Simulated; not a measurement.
# Counting the atoms in a cell of BaO₂

BaO₂, tetragonal, space group I4/mmm (No. 139), with a = 3.774 Å and c = 6.755 Å. The picture shows the structure after relaxing cell and atoms with PBEsol.

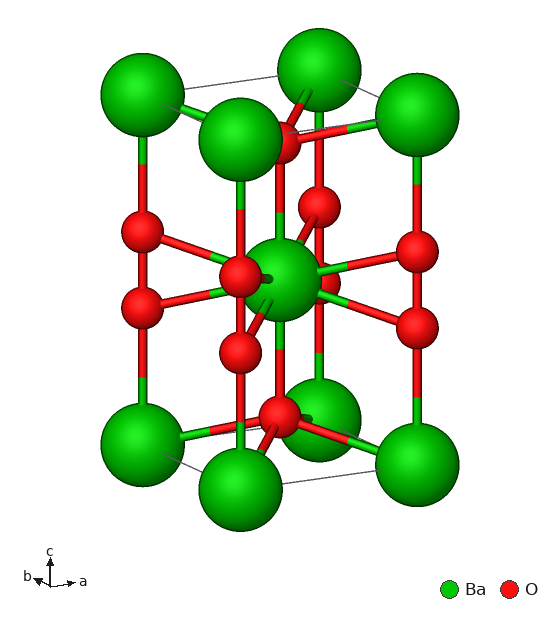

The picture shows more atoms than one cell owns: a corner is shared by eight cells, an edge by four and a face by two. That gives:

| element | place | drawn | share of each | atoms |
| --- | --- | --- | --- | --- |
| Ba | at a corner | 8 | 1/8 | 1 |
| Ba | inside | 1 | 1 | 1 |
| O | on an edge | 8 | 1/4 | 2 |
| O | inside | 2 | 1 | 2 |

So the cell holds 2 Ba and 4 O, which is two formula units of BaO₂.

Its volume is 96.18 Å³ and the atoms in it weigh 338.65 u, so the density is 338.65 × 1.6605 / 96.18 = 5.85 g/cm³.

Measured cost: 5.8 s on 4 threads of Arm Neoverse V2, shared host (cell relaxation, PBEsol, BaO2, 3 atoms, k-mesh 8×8×8, cutoff 420 eV).
